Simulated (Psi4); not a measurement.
# A workflow on C2H5Cl (chloroethane), part 2 of 2

Psi4 1.11.

**4. The doublet cation: a geometry optimisation at UB97-3c/def2-mTZVP (density fitting) (run 3)**

The input, c2h5cl.xyz:

```xyz
8
C2H5Cl
C     -0.469915     0.605251    -0.271756
C      0.245805    -0.599338     0.274245
Cl     1.878257    -0.152055     0.952921
H     -1.440099     0.301417    -0.667465
H      0.094576     1.068703    -1.076707
H     -0.637372     1.349579     0.502413
H      0.437477    -1.344450    -0.490776
H     -0.296902    -1.064060     1.090717
```

The input, run.py:

```python
import psi4

psi4.set_memory('1600 MB')
psi4.set_num_threads(1)
psi4.set_output_file('output.dat', False)

with open('c2h5cl.xyz') as f:
    atoms = ''.join(f.readlines()[2:])
m = psi4.geometry('1 2\n' + atoms + 'symmetry c1')

psi4.set_options(dict(reference='uks'))

result, w = psi4.optimize("b97-3c", molecule=m, return_wfn=True)
print(f'total energy {result:.8f} hartree = {result * 27.211386:.5f} eV')
print(m.to_string(dtype='xyz', units='Angstrom'))
```

Run with:

```console
python run.py
```

output.dat:

```text
Psi4 1.11 release

gradient() will perform analytic gradient computation.

   => Loading Basis Set <=

    Name: DEF2-MTZVP
    Role: ORBITAL
    Keyword: BASIS

   => B973C: Empirical Dispersion <=

        s6 =       1.000000
        s8 =       1.500000
        a1 =       0.370000
        a2 =       4.100000
        s9 =       1.000000

         ---------------------------------------------------------
                                   SCF
                              UKS Reference
                        1 Threads,   1525 MiB Core
         ---------------------------------------------------------

  ==> Geometry <==

    Molecular point group: c1
    Full point group: C1

    Geometry (in Angstrom), charge = 1, multiplicity = 2:

       Center              X                  Y                   Z               Mass
    ------------   -----------------  -----------------  -----------------  -----------------
         C           -1.425021506698     0.682313406856    -0.782717022706    12.000000000000
         C           -0.709301506698    -0.522275593144    -0.236716022706    12.000000000000
         CL           0.923150493302    -0.074992593144     0.441959977294    34.968852682000
[... 4 lines of this table left out ...]
         H           -1.252008506698    -0.986997593144     0.579755977294     1.007825032230

  Running in c1 symmetry.

  Rotational constants: A =      1.05860  B =      0.17996  C =      0.16316 [cm^-1]
  Rotational constants: A =  31736.06813  B =   5395.07110  C =   4891.27243 [MHz]
  Nuclear repulsion =  102.338643171652407

  Charge       = 1
  Multiplicity = 2
  Electrons    = 33
  Nalpha       = 17
  Nbeta        = 16

  ==> Algorithm <==

  SCF Algorithm Type is DF.
  DIIS enabled.
  MOM disabled.
  Fractional occupation disabled.
  Guess Type is SAD.
  Energy threshold   = 1.00e-08
  Density threshold  = 1.00e-08
  Integral threshold = 1.00e-12

  ==> Primary Basis <==

  Basis Set: DEF2-MTZVP
    Blend: DEF2-MTZVP
    Number of shells: 43
    Number of basis functions: 75
    Number of Cartesian functions: 78
    Spherical Harmonics?: true
    Max angular momentum: 2

  ==> DFT Potential <==

   => LibXC <=

    Version 7.1.2

   => Composite Functional: B973C <=

    Deriv               =              1
    GGA                 =           TRUE
    Meta                =          FALSE

    Exchange Hybrid     =          FALSE
    MP2 Hybrid          =          FALSE

   => Exchange-Correlation Functionals <=

   => LibXC Density Thresholds  <==

    XC_GGA_XC_B97_3C:  1.00E-14

   => Molecular Quadrature <=

    Radial Scheme          =       TREUTLER
    Pruning Scheme         =           NONE
    Nuclear Scheme         =       TREUTLER

    Blocking Scheme        =         OCTREE
    BS radius alpha        =              1
    Pruning alpha          =              1
    Radial Points          =             75
    Spherical Points       =            302
    Total Points           =         172040
    Total Blocks           =           1345
    Max Points             =            256
    Max Functions          =             73
    Weights Tolerance      =       1.00E-15

   => Loading Basis Set <=

    Name: (DEF2-MTZVP AUX)
    Role: JKFIT
    Keyword: DF_BASIS_SCF

  ==> Integral Setup <==

  DFHelper Memory: AOs need 0.017 GiB; user supplied 0.799 GiB.
  SCF_SUBTYPE=INCORE selected. In-core MEM_DF algorithm will be used.
  Using in-core AOs.

  ==> MemDFJK: Density-Fitted J/K Matrices <==

    J tasked:                   Yes
    K tasked:                    No
    wK tasked:                   No
    Memory [MiB]:               818
    Algorithm:                 Core
    Schwarz Cutoff:           1E-12
    Mask sparsity (%):       0.9956
    Fitting Condition:        1E-10

   => Auxiliary Basis Set <=

  Basis Set: (DEF2-MTZVP AUX)
    Blend: DEF2-UNIVERSAL-JKFIT
    Number of shells: 118
    Number of basis functions: 368
    Number of Cartesian functions: 433
    Spherical Harmonics?: true
    Max angular momentum: 4

  Cached 100.0% of DFT collocation blocks in 0.318 [GiB].

  Minimum eigenvalue in the overlap matrix is 7.3157720163E-04.
  Reciprocal condition number of the overlap matrix is 9.5050314529E-05.
    Using symmetric orthogonalization.

  ==> Pre-Iterations <==

  SCF Guess: Superposition of Atomic Densities via on-the-fly atomic UHF (no occupation information).

   -------------------------
    Irrep   Nso     Nmo
   -------------------------
     A         75      75
   -------------------------
    Total      75      75
   -------------------------

  ==> Iterations <==

                           Total Energy        Delta E     RMS |[F,P]|

[... 3 lines left out ...]
   @DF-UKS iter   3:  -538.92632899285911   -1.76572e+00   2.09119e-03 ADIIS/DIIS
[... 4 lines left out ...]
   @DF-UKS iter   8:  -538.93979802296781   -2.42727e-05   4.42947e-05 DIIS
[... 4 lines left out ...]
   @DF-UKS iter  13:  -538.93980810427638   -5.52518e-11   7.46495e-08 DIIS
[... 4 lines left out ...]
  Energy and wave function converged.
[... 12 lines left out ...]
   @S   Observed:                5.000000000E-01
[... 52 lines left out ...]
    Two-Electron Energy =                 334.1321681667178041
[... 27 lines left out ...]
 Dipole X            :          6.2969567           -7.0491173           -0.7521605
[... 125 lines left out ...]
	Measures of convergence in internal coordinates in au.
[... 146 lines left out ...]
   @DF-UKS iter   0:  -538.93831640995268   -5.38938e+02   1.28026e-03
[... 4 lines left out ...]
   @DF-UKS iter   5:  -538.94391283575635   -8.58171e-06   1.52672e-05 DIIS
[... 4 lines left out ...]
   @DF-UKS iter  10:  -538.94391362866565   -3.17186e-11   2.76759e-08 DIIS
[... 12 lines left out ...]
   @S^2 Observed:                7.521543047E-01
[... 14 lines left out ...]
    Nuclear Repulsion Energy =            102.3017868116621116
[... 4 lines left out ...]
    VV10 Nonlocal Energy =                  0.0000000000000000
[... 69 lines left out ...]
    Weights Tolerance      =       1.00E-15
[... 126 lines left out ...]
    Weights Tolerance      =       1.00E-15
[... 24 lines left out ...]
   @DF-UKS iter   3:  -538.94475029818898   -3.21597e-03   1.30678e-04 ADIIS/DIIS
[... 4 lines left out ...]
   @DF-UKS iter   8:  -538.94481940877949   -4.53429e-09   2.85028e-07 DIIS
[... 12 lines left out ...]
   @Spin Contamination Metric:   2.009370110E-03
[... 5 lines left out ...]
    Final Occupation by Irrep:
[... 13 lines left out ...]
    DFT Exchange-Correlation Energy =     -40.5025841050304436
[... 27 lines left out ...]
 Dipole Y            :         -1.2254379            0.9679908           -0.2574471
[... 98 lines left out ...]
	   Step    Total Energy     Delta E     Max Force     RMS Force      Max Disp      RMS Disp
[... 105 lines left out ...]
   @DF-UKS iter   1:  -538.94494985468702    1.87042e-03   5.85212e-05 DIIS
[... 4 lines left out ...]
   @DF-UKS iter   6:  -538.94496475779135   -1.36783e-07   1.68270e-06 DIIS
[... 4 lines left out ...]
  Energy and wave function converged.
[... 12 lines left out ...]
   @S   Observed:                5.000000000E-01
[... 14 lines left out ...]
    Two-Electron Energy =                 334.7599190670021017
[... 27 lines left out ...]
 Dipole X            :          6.1791694           -7.0552142           -0.8760447
[... 94 lines left out ...]
	Measures of convergence in internal coordinates in au.
[... 109 lines left out ...]
   @DF-UKS iter   0:  -538.94811517522032   -5.38948e+02   2.68922e-04
[... 4 lines left out ...]
   @DF-UKS iter   5:  -538.94501285455624   -4.62739e-07   5.47310e-06 DIIS
[... 4 lines left out ...]
   @DF-UKS iter  10:  -538.94501298747559   -2.27374e-12   5.24191e-09 DIIS
[... 12 lines left out ...]
   @S   Expected:                5.000000000E-01
[... 14 lines left out ...]
    One-Electron Energy =                -936.4671634114063181
[... 4 lines left out ...]
    Total Energy =                       -538.9450129874755930
[... 116 lines left out ...]
	                                 ==> Convergence Check <==
[... 98 lines left out ...]
                           Total Energy        Delta E     RMS |[F,P]|
[... 5 lines left out ...]
   @DF-UKS iter   4:  -538.94501580816802   -1.41638e-07   2.33736e-06 DIIS
[... 4 lines left out ...]
  Energy and wave function converged.
[... 12 lines left out ...]
   @S   Observed:                5.000000000E-01
[... 39 lines left out ...]
    Final Occupation by Irrep:
              A
    DOCC [    16 ]
    SOCC [     1 ]
    NA   [    17 ]
    NB   [    16 ]

  @DF-UKS Final Energy:  -538.94501582487794

   => Energetics <=

    Nuclear Repulsion Energy =            103.1375723016455908
    One-Electron Energy =                -936.5485771892938374
    Two-Electron Energy =                 334.9981087480332462
    DFT Exchange-Correlation Energy =     -40.5046665794979575
    Empirical Dispersion Energy =          -0.0274531057649833
    VV10 Nonlocal Energy =                  0.0000000000000000
    Total Energy =                       -538.9450158248779417

  UHF NO Occupations:
  HONO-2 :   15  A 1.9996761
  HONO-1 :   16  A 1.9996704
  HONO-0 :   17  A 1.0000000
  LUNO+0 :   18  A 0.0003296
  LUNO+1 :   19  A 0.0003239
  LUNO+2 :   20  A 0.0001297
  LUNO+3 :   21  A 0.0000616

Computation Completed

Properties will be evaluated at   0.000000,   0.000000,   0.000000 [a0]

Properties computed using the SCF density matrix

 Multipole Moments:

 ------------------------------------------------------------------------------------
     Multipole            Electronic (a.u.)      Nuclear  (a.u.)        Total (a.u.)
 ------------------------------------------------------------------------------------

 L = 1.  Multiply by 2.5417464519 to convert [e a0] to [Debye]
 Dipole X            :          6.1718301           -7.0500811           -0.8782510
 Dipole Y            :         -1.2025199            0.9291208           -0.2733991
 Dipole Z            :          3.0778587           -3.4369561           -0.3590974
 Magnitude           :                                                    0.9874324

 ------------------------------------------------------------------------------------

	total time  =          3 seconds =       0.05 minutes

         ------------------------------------------------------------
                                   SCF GRAD
         ------------------------------------------------------------

  ==> Geometry <==

    Molecular point group: c1
    Full point group: C1

    Geometry (in Angstrom), charge = 1, multiplicity = 2:

       Center              X                  Y                   Z               Mass
    ------------   -----------------  -----------------  -----------------  -----------------
         C           -1.430203542089     0.726736380688    -0.792779921267    12.000000000000
         C           -0.684114923743    -0.416615537824    -0.243502695434    12.000000000000
         CL           0.916502410042    -0.131290893598     0.448649375867    34.968852682000
[... 4 lines of this table left out ...]
         H           -1.213342472131    -0.991103999877     0.551055534407     1.007825032230

  Nuclear repulsion =  103.137572301645591

   => Molecular Quadrature <=

    Radial Scheme          =       TREUTLER
    Pruning Scheme         =           NONE
    Nuclear Scheme         =       TREUTLER

    Blocking Scheme        =         OCTREE
    BS radius alpha        =              1
    Pruning alpha          =              1
    Radial Points          =             75
    Spherical Points       =            302
    Total Points           =         172080
    Total Blocks           =           1336
    Max Points             =            256
    Max Functions          =             73
    Weights Tolerance      =       1.00E-15

  -Total Gradient:
     Atom            X                  Y                   Z
    ------   -----------------  -----------------  -----------------
       1        0.000129827796    -0.000089871010     0.000077252687
       2       -0.000164619942     0.000090254063    -0.000087795624
       3        0.000049860577     0.000025970329     0.000017974160
[... 4 lines of this table left out ...]
       8        0.000041670588    -0.000046266511    -0.000041613366

	total time  =          1 seconds =       0.02 minutes

    			-----------------------------------------

    			 OPTKING 3.0: for geometry optimizations

    			        with contributions from

    			-----------------------------------------

	                            ===> Fragment 1 <==

	 Z (Atomic Numbers)          Masses                          Geom
	       6.000000            12.000000         -2.70269300  1.37333272 -1.49813693
	       6.000000            12.000000         -1.29278984 -0.78728927 -0.46015341
	      17.000000            34.968853          1.73193855 -0.24810383  0.84782445
[... 4 lines of this table left out ...]
	       1.000000             1.007825         -2.29288497 -1.87291512  1.04134404

	 - Coordinate -           - BOHR/RAD -       - ANG/DEG -
	 R(1,2)           =         2.780921           1.471600
	 R(1,4)           =         2.055706           1.087833
	 R(1,5)           =         2.071245           1.096056
[... 24 lines of this table left out ...]
	 D(6,1,2,8)       =         1.120833          64.219024

	        --- Internal Coordinate Step in ANG or DEG, aJ/ANG or AJ/DEG ---
	-------------------------------------------------------------------------------
	           Coordinate      Previous         Force          Change          New
	           ----------      --------        ------          ------        ------
	               R(1,2)       1.47160        0.00058        0.00021       1.47181
	               R(1,4)       1.08783       -0.00016       -0.00005       1.08779
	               R(1,5)       1.09606        0.00002        0.00000       1.09606
[... 24 lines of this table left out ...]
	           D(6,1,2,8)      64.21902       -0.00000       -0.00415      64.21487
	-------------------------------------------------------------------------------

	                                 ==> Convergence Check <==

	Measures of convergence in internal coordinates in au.

	Criteria marked as inactive (o), active & met (*), and active & unmet ( ).

	----------------------------------------------------------------------------------------------
	   Step    Total Energy     Delta E     Max Force     RMS Force      Max Disp      RMS Disp
	----------------------------------------------------------------------------------------------
	  Convergence Criteria     1.00e-06 *    3.00e-04 *             o    1.20e-03 *             o
	----------------------------------------------------------------------------------------------
	     6    -538.94501582   -2.84e-06      9.00e-05 *    4.03e-05 o    8.09e-04 *    3.23e-04 o  ~
	----------------------------------------------------------------------------------------------

Next Geometry in Ang
	Fragment 1 (Ang)

	    C  -1.4302428163   0.7267880468  -0.7928114768
	    C  -0.6838910649  -0.4166031216  -0.2434083047
	   Cl   0.9165216534  -0.1315831554   0.4486854974
[... 4 lines of this table left out ...]
	    H  -1.2136503958  -0.9906045892   0.5512004691

    Final optimized geometry and variables:
    Molecular point group: c1
    Full point group: C1

    Geometry (in Angstrom), charge = 1, multiplicity = 2:

    C           -1.430203542089     0.726736380688    -0.792779921267
    C           -0.684114923743    -0.416615537824    -0.243502695434
    CL           0.916502410042    -0.131290893598     0.448649375867
[... 4 lines of this table left out ...]
    H           -1.213342472131    -0.991103999877     0.551055534407

[set-up sections that repeat, and orbital energies of the middle runs, are left out above]
```

Standard output:

```text
Optimizer: Optimization complete!
total energy -538.94501582 hartree = -14665.44086 eV
8
1 2 C2ClH5
C                    -1.430203542089     0.726736380688    -0.792779921267
C                    -0.684114923743    -0.416615537824    -0.243502695434
Cl                    0.916502410042    -0.131290893598     0.448649375867
H                    -2.385751811303     0.372338581206    -1.173187943089
H                    -0.894389989821     1.231599810543    -1.604786807626
H                    -1.616963619380     1.508283195543    -0.047372742868
H                    -0.514924524122    -1.258227924482    -0.953810564670
H                    -1.213342472131    -0.991103999877     0.551055534407
```

Wall time 35 s (1 thread of AMD EPYC 9R45 (Zen 5), shared host); peak memory 0.6 GiB.

Steps, from the record of the run:

```tsv
step	energy from the first frame kept (eV)	largest force (eV/Å)
0	0.0000	2.4507
1	-0.1117	1.0793
2	-0.1364	0.3591
3	-0.1403	0.2223
4	-0.1416	0.0535
5	-0.1417	0.0107
```

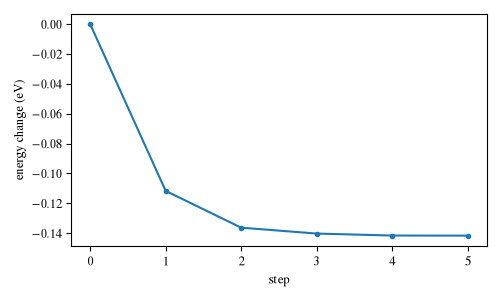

Energy along the run.

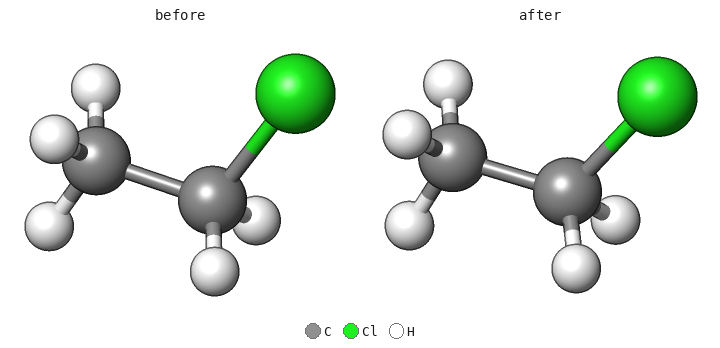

Before and after, at one scale.

After the run. Bond lengths: C1–C2 1.472 Å, C2–Cl3 1.767 Å, C1–H4 1.088 Å, C1–H5 1.096 Å, C1–H6 1.096 Å, C2–H7 1.114 Å, C2–H8 1.114 Å. Some angles: C1–C2–Cl3 118.7°, C1–C2–H7 115.2°, C1–C2–H8 115.2°, Cl3–C2–H7 103.5°, Cl3–C2–H8 103.5°, C2–C1–H4 108.8°, C2–C1–H5 112.7°, C2–C1–H6 112.7°, H7–C2–H8 97.9°, H4–C1–H5 108.7°.

**5. The energy at B97-3c/def2-mTZVP (density fitting) (run 4)**

The input, input.inp:

```
memory 1.6 GB

molecule mol {
  0 1
  C
  C 1 1.4716
  Cl 2 1.767048 1 118.68471
  H 1 1.087833 2 108.82915 3 -179.99436
  H 1 1.096056 4 108.68729 2 123.12522
  H 1 1.09605 4 108.69017 5 113.74761
  H 2 1.114214 1 115.20744 4 56.46561
  H 2 1.1142 7 97.8904 1 122.71953
}


result, w = energy("b97-3c", return_wfn=True)
print_variables()
```

Run with:

```console
psi4 -n 1 input.inp input.out
```

input.out (excerpt; [...] marks lines left out):

```text
[...]
  Running in c1 symmetry.
[...]
  Nuclear repulsion =  103.137596834675463
[...]
  Multiplicity = 1
[...]
  Nalpha       = 17
  Nbeta        = 17
[...]
    Number of basis functions: 75
[...]
   @DF-RKS iter   1:  -538.87365591599701    8.06389e-02   1.27403e-02 DIIS/ADIIS
[...]
   @DF-RKS iter   9:  -539.32523236161251   -3.53535e-08   5.46632e-07 DIIS
[...]
    Orbital Energies [Eh]
    ---------------------
    Doubly Occupied:
       1A   -100.619557     2A     -9.953712     3A     -9.900448
       4A     -9.206287     5A     -7.041974     6A     -7.030029
       7A     -7.029754     8A     -0.790217     9A     -0.684721
      10A     -0.562059    11A     -0.419039    12A     -0.416215
      13A     -0.385691    14A     -0.337330    15A     -0.328202
      16A     -0.257057    17A     -0.245956
[...]
  @DF-RKS Final Energy:  -539.32523236161251
   => Energetics <=
    Nuclear Repulsion Energy =            103.1375968346754632
    One-Electron Energy =                -945.9678007160421203
    Two-Electron Energy =                 344.3827282508264602
    DFT Exchange-Correlation Energy =     -40.8503036091112435
    Empirical Dispersion Energy =          -0.0274531219611034
    VV10 Nonlocal Energy =                  0.0000000000000000
    Total Energy =                       -539.3252323616125068
[...]
 Multipole Moments:
 ------------------------------------------------------------------------------------
     Multipole            Electronic (a.u.)      Nuclear  (a.u.)        Total (a.u.)
 ------------------------------------------------------------------------------------
 L = 1.  Multiply by 2.5417464519 to convert [e a0] to [Debye]
 Dipole X            :          0.0001165           -0.0001326           -0.0000161
 Dipole Y            :         -4.8770298            5.5905010            0.7134712
 Dipole Z            :          5.1365977           -5.5790542           -0.4424565
 Magnitude           :                                                    0.8395290
[...]
```

It took 4.8 s on 1 thread of AMD EPYC 9R45 (Zen 5), shared host; peak memory 0.56 GiB.

**6. Results**

What follows sums up all 2 parts.

```
                                                               quantity          value
                      run 1, B97-3c/def2-mTZVP: total energy at the end  -539.33215 Eh
                                run 1, B97-3c/def2-mTZVP: dipole moment         2.25 D
                                  run 1, B97-3c/def2-mTZVP: HOMO energy       -6.88 eV
                                  run 1, B97-3c/def2-mTZVP: LUMO energy       -0.18 eV
                                run 1, B97-3c/def2-mTZVP: HOMO–LUMO gap        6.70 eV
                                    doublet cation, run 2: total energy  -538.93981 Eh
              doublet cation, run 2: HOMO energy (highest over α and β)      -14.42 eV
               doublet cation, run 2: LUMO energy (lowest over α and β)      -14.28 eV
                                            doublet cation, run 2: ⟨S²⟩          0.752
                         doublet cation, run 3: total energy at the end  -538.94502 Eh
              doublet cation, run 3: HOMO energy (highest over α and β)      -14.36 eV
               doublet cation, run 3: LUMO energy (lowest over α and β)      -13.87 eV
                                            doublet cation, run 3: ⟨S²⟩          0.752
                                 run 4, B97-3c/def2-mTZVP: total energy  -539.32523 Eh
                                run 4, B97-3c/def2-mTZVP: dipole moment         2.13 D
                                  run 4, B97-3c/def2-mTZVP: HOMO energy       -6.69 eV
                                  run 4, B97-3c/def2-mTZVP: LUMO energy        0.28 eV
                                run 4, B97-3c/def2-mTZVP: HOMO–LUMO gap        6.98 eV
adiabatic ionisation energy (to the doublet cation, no zero-point term)      10.535 eV
```

The adiabatic ionisation energy (to the doublet cation, no zero-point term) is 10.53 eV (243 kcal/mol). The optimisation (run 1, B97-3c/def2-mTZVP) took 6 steps and changed the energy by -0.508 eV. At B97-3c/def2-mTZVP: Experiment gives 2.05 D for the dipole moment (NIST CCCBDB), so the computed value is 0.20 D (10 %) too high. The optimisation (doublet cation, run 3) took 6 steps and changed the energy by -0.142 eV.
